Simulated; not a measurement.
PtSe₂F (slab)

```
CELL_PARAMETERS angstrom
3.70704 0.00000 0.00000
-1.85352 3.21039 0.00000
0.00000 0.00000 20.04908
ATOMIC_POSITIONS crystal
Se 0.66667 0.33333 0.19951
Pt 0.00000 0.00000 0.26558
Se 0.33333 0.66667 0.33164
F 0.83333 0.00000 0.45633
```

A point of a scan over the structure, not its minimum; not relaxed (largest force 0.7 eV/Å); PAW files of the earlier set (soft_1); spin-polarised.

Computed with DFT PBE+D3(BJ), scalar-relativistic, plane waves, PAW.

In a PAW calculation such maps are meaningful between the atoms, not at the nuclei.

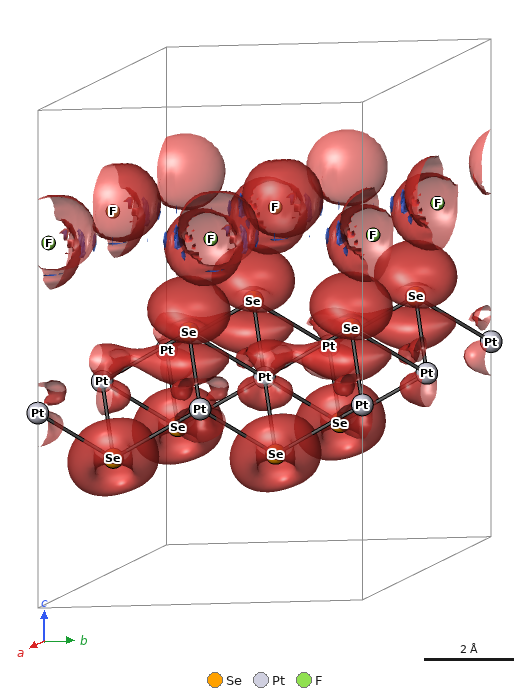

Figure 1. Isosurfaces of the spin density (up minus down) at +0.008 (red) and −0.008 e/Å³ (blue), seen slightly off an axis. Sticks mark near contacts.

Describe the spin distribution.

Answer. The spin density sits on F: +0.7 μB in one cell of 4 atoms, with smaller moments on other sites: Se (up to +0.06 μB): a single local moment. The cell of the calculation (4 atoms) carries 0.9 μB of net spin moment.

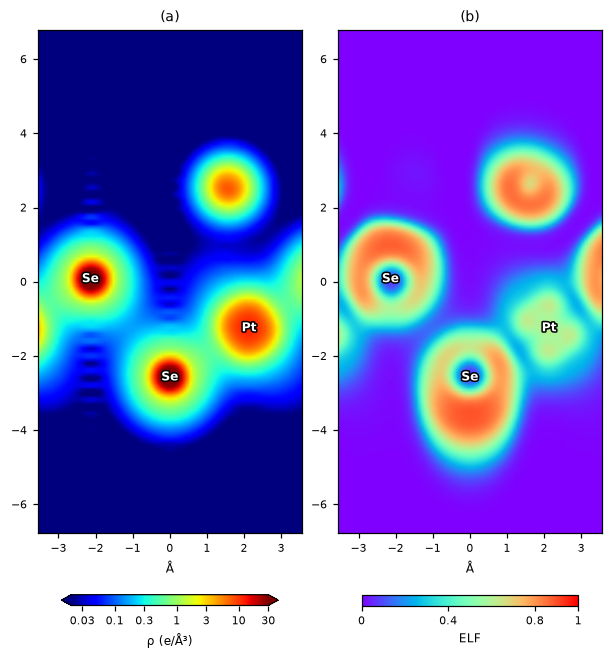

Figure 2. (a) valence charge density (pseudo); (b) electron localisation function on the (110) plane of the calculation cell, a cut from vacuum to vacuum.

What do the fields say about this system?

Answer. Atoms in the plane: Se and Pt. Atoms just off the plane (F, 0.3 Å away) can leave unmarked features too. Pt–Se (2.52 Å): the density is about 0.57 e/Å³ at the midpoint; the ELF is about 0.50 at the midpoint. The density dies away to nearly zero in the vacuum. The features right at Pt lie inside the PAW spheres, where the map follows smoothed inner orbitals and isn't to be read closely.

Does the calculation give a band gap?

Answer. It is metallic or semimetallic at this level of theory: no gap opens.

A run of the PBE+D3(BJ) single point behind this (4 atoms in its input) needed 2.3 min on one thread of Intel Xeon Platinum 8259CL (Skylake/Cascade Lake), with a peak memory of 0.81 GiB. Command: `dft run input.yaml --threads 1 --pin off --max-ram 3072MiB --backend cpu --events-out ev --progress --plain --runs-dir out`. The host was shared, and the program was a development build.
